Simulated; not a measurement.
# How volume shifts the phonons of Ca₃GeN

Ca₃GeN (space group Pm3̄m, No. 221); a = 4.755 Å. Phonons computed with PBEsol in the unnamed code at this volume V and at 0.97 and 1.03 V.

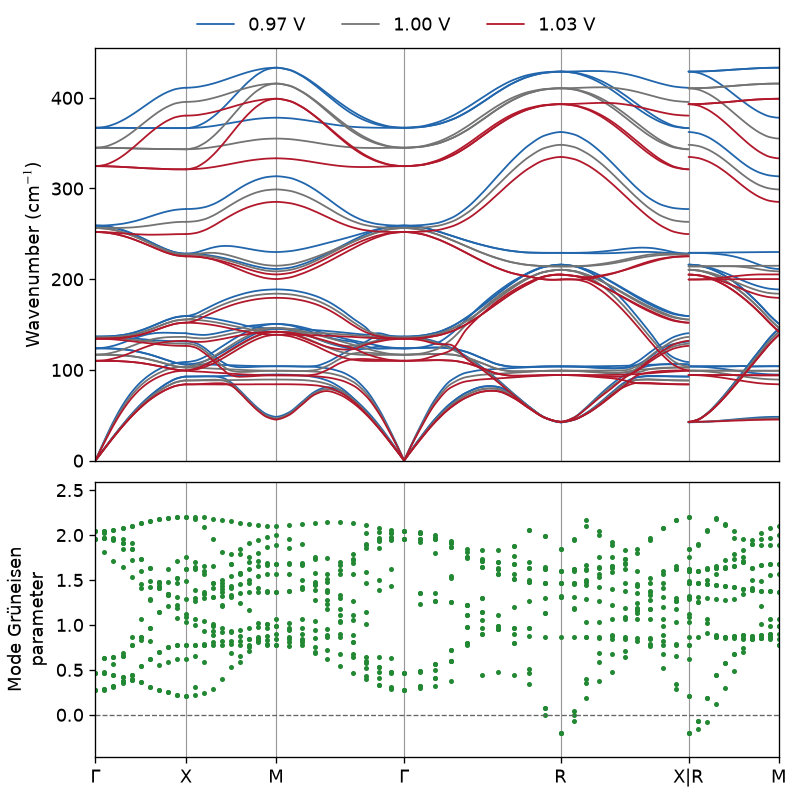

From 97 to 103 % of the volume the highest frequency goes from 433 cm⁻¹ to 399 cm⁻¹. Not every branch softens on expansion: branch 1 at R hardens. The lower panel gives the mode Grüneisen parameters, −d ln ω / d ln V, one dot for each branch and wavevector. Their median on this path is 1.31. The lowest, −0.2, is negative: that mode hardens when the crystal expands.

Wall times in the study that this comes from, which may hold more runs than are used here (unnamed code, PBEsol, Ca3GeN, 5 atoms, cutoff 420 eV), all on 4 threads of AMD EPYC 7R43 (Zen 3), shared host:

| run | k-mesh | q-mesh | runs | wall time |
| --- | --- | --- | --- | --- |
| SCF | 4×4×4 | – | 1 | 2.6 s |
| cell relaxation | 8×8×8 | – | 2 | 5.7 to 6.4 s each |
| DFPT phonons | 8×8×8 | – | 1 | 50 s |
| DFPT phonons | 8×8×8 | 2×2×2 | 3 | 3.4 to 4.2 min each |
| SCF | 8×8×8 | – | 2 | 2.1 to 2.4 s each |
